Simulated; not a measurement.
# Relaxation around Te on the O site in Li₂O

Te on the O site in Li₂O, a crystal with space group Fm3̄m: charge state +1, in a supercell of 81 atoms whose total spin moment was set to 1 μB. The atoms were relaxed with PBEsol.

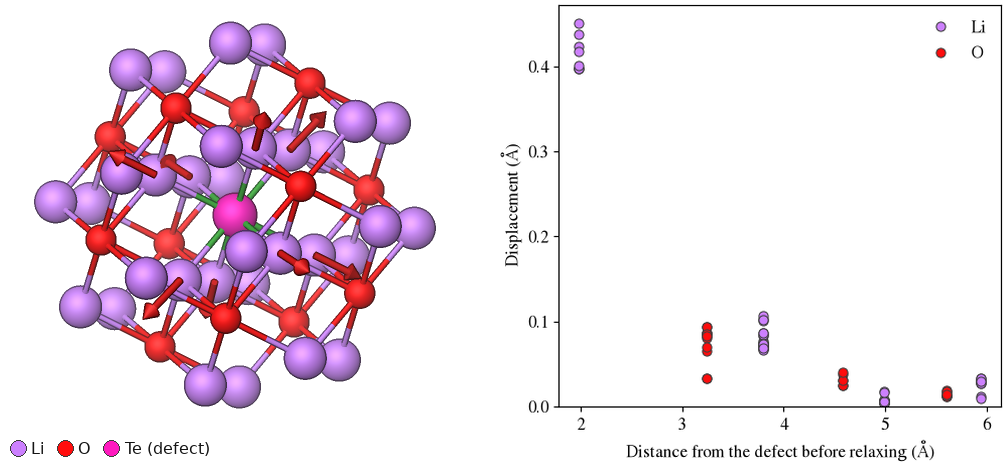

Left: the surroundings of the defect before relaxing, with arrows 3 times as long as the displacements. Right: how far each other atom moves.

The nearest neighbours of the Te atom are eight Li. Their distance from it grows from 1.98 to 2.40 Å on average. The largest displacement of another atom is 0.45 Å; beyond 4.9 Å, half the shortest distance between a defect and its periodic image, no atom moves by more than 0.04 Å.

Run time: 2.5 min on 4 threads of Arm Neoverse V1, shared host (relaxation of atoms, PBEsol, spin-polarised, Li54TeO26, 81 atoms, charge +1, k-mesh 1×1×1, cutoff 420 eV).
